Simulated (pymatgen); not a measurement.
# Solving a cubic structure from its powder pattern

A compound of aluminium and arsenic in the ratio 1 : 1, with a density of 3.73 g/cm³, gives this powder pattern with Mo Kα radiation (0.7107 Å). What is its structure?

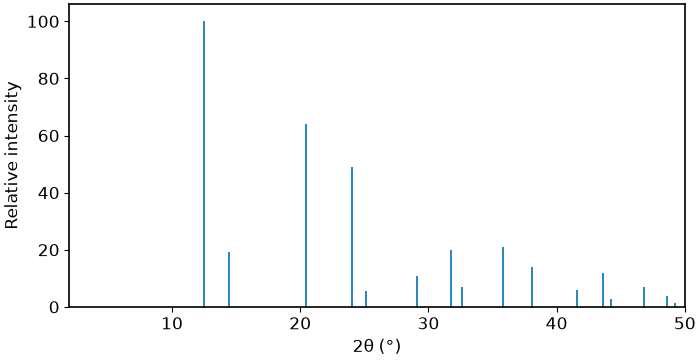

## Solution

1. With Mo Kα radiation (0.7107 Å) the first seven lines stand at 2θ = 12.48°, 14.43°, 20.45°, 24.03°, 25.12°, 29.09° and 31.76°. Their sin² θ stand to each other as 3, 4, 8, 11, 12, 16 and 19, sums of three squares. Only lines with all indices odd or all even occur, so the lattice is face-centred cubic, with a = 5.662 Å.
2. A formula unit weighs 101.9 g/mol. With the density of 3.73 g/cm³ the cell holds ρa³N_A/M = 4.00 of them, so four.
3. Four aluminium atoms on a face-centred lattice leave two likely places for the four arsenic atoms: halfway along the edges (rock salt) or at a quarter of the cell's diagonals (zinc blende). In rock salt the two kinds scatter in phase for (200) and in opposite phase for (111); in zinc blende it is (200) that they weaken. Counting electrons, (200) should have about 3.0 times the intensity of (111) in rock salt and 0.18 times in zinc blende. The pattern shows 0.19, so it is zinc blende.

AlAs has the zinc blende structure, space group F4̄3m, a = 5.661 Å. Each atom has four neighbours of the other kind at √3a/4 = 2.45 Å. (The pattern is a simulation.)

The run (pymatgen, X-ray powder pattern, AlAs) took 2.5 s on 1 thread of Arm Neoverse N1, shared host.
